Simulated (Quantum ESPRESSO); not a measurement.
# A series of single points on CaO

System: CaO (Fm-3m, 2 atoms in the cell).
Method: Kohn-Sham DFT of a periodic cell, r2SCAN, SG15 PBE 1.2, no spin polarisation (Quantum ESPRESSO 7.5).

The 7 runs differ only in the geometry, by an even scaling of the cell at fixed fractional positions. The structure derives from a Materials Project entry.

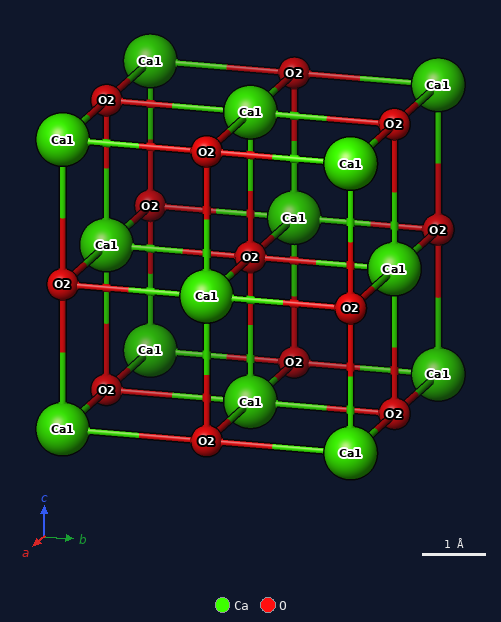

Figure 1. The structure of run 4 (ball-and-stick view of the cell 4 times as large as that of the calculation, set on its symmetry axes, seen slightly off an axis; atoms are numbered from 1 in the order of the input). An atom can appear more than once, as a periodic image.

### Input of run 4
```
&CONTROL
  calculation = 'scf'
  prefix = 'pwscf'
  outdir = './tmp'
  pseudo_dir = './pseudo'
  tstress = .true.
  disk_io = 'nowf'
/
&SYSTEM
  ibrav = 0
  nat = 2
  ntyp = 2
  ecutwfc = 88
  nbnd = 14
  input_dft = 'r2scan'
  occupations = 'smearing'
  smearing = 'fd'
  degauss = 0.00367493
  nosym = .true.
  nr1 = 40
  nr2 = 40
  nr3 = 40
/
&ELECTRONS
  conv_thr = 1d-08
  electron_maxstep = 120
  mixing_beta = 0.5
/
ATOMIC_SPECIES
Ca    40.0780 Ca_ONCV_PBE-1.2.upf
O     15.9990 O_ONCV_PBE-1.2.upf
CELL_PARAMETERS angstrom
   0.0000000000    2.4035556960    2.4035556960
   2.4035556960    0.0000000000    2.4035556960
   2.4035556960    2.4035556960    0.0000000000
ATOMIC_POSITIONS crystal
Ca     0.0000000000    0.0000000000    0.0000000000
O      0.5000000000    0.5000000000    0.5000000000
K_POINTS automatic
8 8 8 0 0 0
```

Command:
```bash
OMP_NUM_THREADS=1 mpirun -n 2 pw.x -nk 2 -in pw.in > pw.out
```

Lattice vectors (Å) and fractional positions of run 4:
```
   0.000000    2.403556    2.403556
   2.403556    0.000000    2.403556
   2.403556    2.403556    0.000000
Ca  0.000000  0.000000  0.000000
O   0.500000  0.500000  0.500000
```

Run 5 differs from it as follows:
```diff
-   0.0000000000    2.4035556960    2.4035556960
-   2.4035556960    0.0000000000    2.4035556960
-   2.4035556960    2.4035556960    0.0000000000
+   0.0000000000    2.4194737473    2.4194737473
+   2.4194737473    0.0000000000    2.4194737473
+   2.4194737473    2.4194737473    0.0000000000
```

### Results, with one run withheld

```tsv
run	volume per atom (Å³)	free energy per atom, from the lowest run given (meV)	pressure (GPa)	gap on the mesh (eV)
1	13.052	14.94	7.05	4.24
2	13.330	5.29	4.11	4.25
3	13.608	0.47	1.47	4.26
4	13.886	0.00	−0.90	4.27
5	14.163	?	?	?
6	14.441	10.36	−4.95	4.27
7	14.719	20.43	−6.67	4.27
```

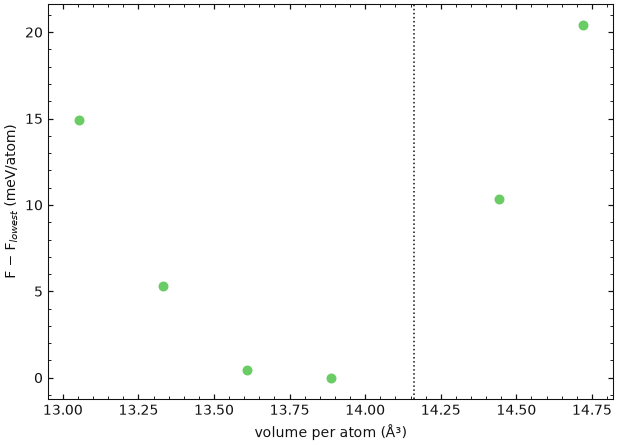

Figure 2. Free energy per atom of the runs given; the dotted line marks run 5.

Fit the runs given and predict run 5.

A cubic polynomial in V^(−2/3) (the Birch–Murnaghan form), fitted to the 6 runs given, misses them by at most 0.01 meV per atom. With x = V^(−2/3) − 0.17366 Å⁻², it reads F = −0.25692 − 254.11 x + 3.7073e+05 x² + 3.6803e+05 x³ (meV per atom). At run 5 it gives 3.42 meV per atom, and the run itself gives 3.43. The slope of the fit gives a pressure −dF/dV of −3.02 GPa there, and the run prints −3.03 GPa. The fit has its minimum at 13.777 Å³ per atom, where V d²F/dV² gives 116 GPa: the bulk modulus at this level, since symmetry fixes the shape and the positions.

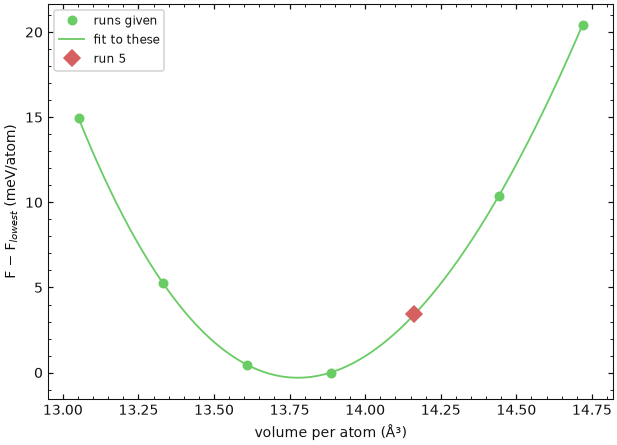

Figure 3. The fit and the withheld run.

### Some lines of the output (run 5)
```
[...]
     number of k points=   260  Fermi-Dirac smearing, width (Ry)=  0.0037
     total energy              =    -105.96134052 Ry
     total energy              =    -106.02894002 Ry
     total energy              =    -106.05815003 Ry
     total energy              =    -106.07704656 Ry
     total energy              =    -106.07730243 Ry
     total energy              =    -106.07730381 Ry
     total energy              =    -106.07730464 Ry
     total energy              =    -106.07730473 Ry
     the Fermi energy is     8.6528 ev
!    total energy              =    -106.07730473 Ry
     The total energy is F=E-TS. E is the sum of the following terms:
     Computing stress (Cartesian axis) and pressure
          total   stress  (Ry/bohr**3)                   (kbar)     P=      -30.33
```

Notes: Further notes kept with the run: potentials made for another functional. Points of doubt noted for this run: potentials made for another functional.

Run times: 7 timed runs behind this (r2SCAN single point; inputs of 2 atoms) took 1.9 to 2.2 min of wall time each (median 2 min), on 2 MPI ranks of Intel Xeon 6975P-C (Granite Rapids). The hosts were shared with other jobs, which can slow a run.
